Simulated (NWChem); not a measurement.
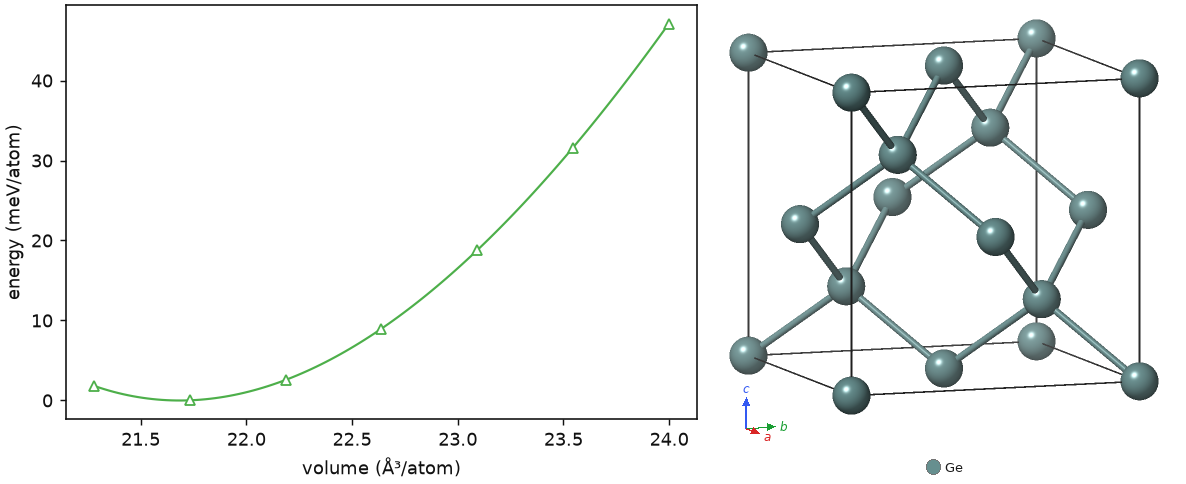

The figure shows the energy against volume for Ge, space group Fd-3m (No. 227). The conventional cell is drawn beside the plot.

The given structure:
```yaml
crystal:
  lattice:
    - [0.00000, 2.82891, 2.82891]
    - [2.82891, 0.00000, 2.82891]
    - [2.82891, 2.82891, 0.00000]
  atoms:
    - { symbol: Ge, position: [0.75000, 0.75000, 0.75000] }
    - { symbol: Ge, position: [0.50000, 0.50000, 0.50000] }
```

Method: plane-wave DFT, no spin polarisation; energies at scaled volumes of the given cell, shape and fractions fixed, counted from the fit's minimum, third-order Birch-Murnaghan fit (NWChem 7.3.0). Level: LDA.

- k mesh: 4×4×4
- occupations: Fermi–Dirac
- smearing width: 0.05 eV
- potentials: HGH_LDA
- wave cutoff: 544.2 eV
- density cutoff: 1088 eV

> How stiff is the solid, and where is its volume at rest?

A third-order Birch–Murnaghan fit gives V0 = 21.68 Å³/atom, B0 = 74.6 GPa and B′ = 4.9.

Caveats: coarse k mesh.

Cost: the LDA equation of state behind this took 6.1 min of wall time on one thread of Intel Xeon Platinum 8375C (Ice Lake). The command was `nwchem ge.nw > ge.out`. The host was shared with other jobs, which can slow a run.
